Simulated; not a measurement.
# LaAgSb₂ seen along its three axes

LaAgSb₂ in the tetragonal space group P4/nmm; a = 4.345 Å and c = 10.536 Å. Cell and atoms were relaxed with LDA.

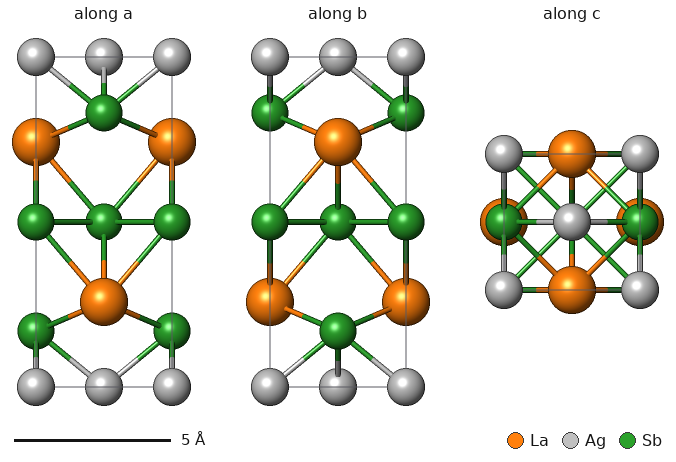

Down c the outline of the cell is a square, 4.34 Å on a side. The other two views show the cell's height c = 10.54 Å.

Atoms that lie behind one another merge in such a view: the 23 balls drawn show at 15 places down a, 15 places down b and 9 places down c.

Measured cost: 4.2 min on 4 threads of Arm Neoverse V1, shared host (cell relaxation, LDA, LaAgSb2, 8 atoms, k-mesh 14×14×6, cutoff 420 eV).
